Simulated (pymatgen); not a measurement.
# AlH₃: powder lines when the lattice is scaled

AlH₃ (space group Cmcm, No. 63), a = 6.468 Å, b = 11.033 Å and c = 6.540 Å (computed by DFT). Kinematic patterns for X-rays of 0.7293 Å, computed for this cell and for copies with all axes scaled by −1.0 % and +0.5 %.

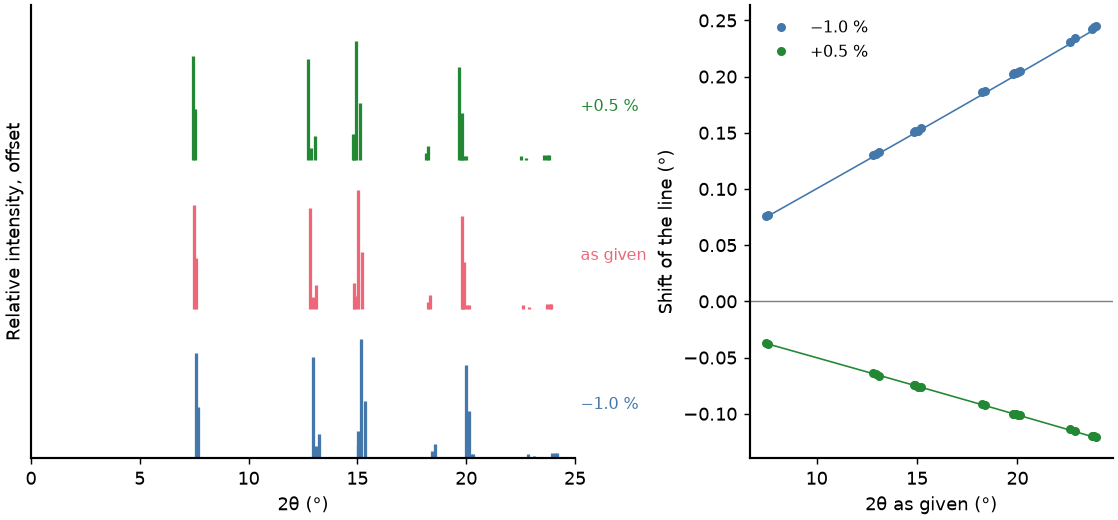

When every axis shrinks by 1.0 %, (110) at 7.49° moves by 0.08° and (152) at 23.91° by 0.25°. Differentiating Bragg's law gives Δ(2θ) = −2 tan θ · Δd/d (the curves on the right), so the same strain shifts lines at high angles most. That's why lattice constants are best taken from them. The structure is taken as given: this run doesn't tell whether it is the form that the compound takes at room conditions.

Measured cost of the runs behind these results (pymatgen, X-ray powder pattern, AlH3): 3 runs, 2.4 to 2.7 s each, on 1 thread of Arm Neoverse N1, shared host.
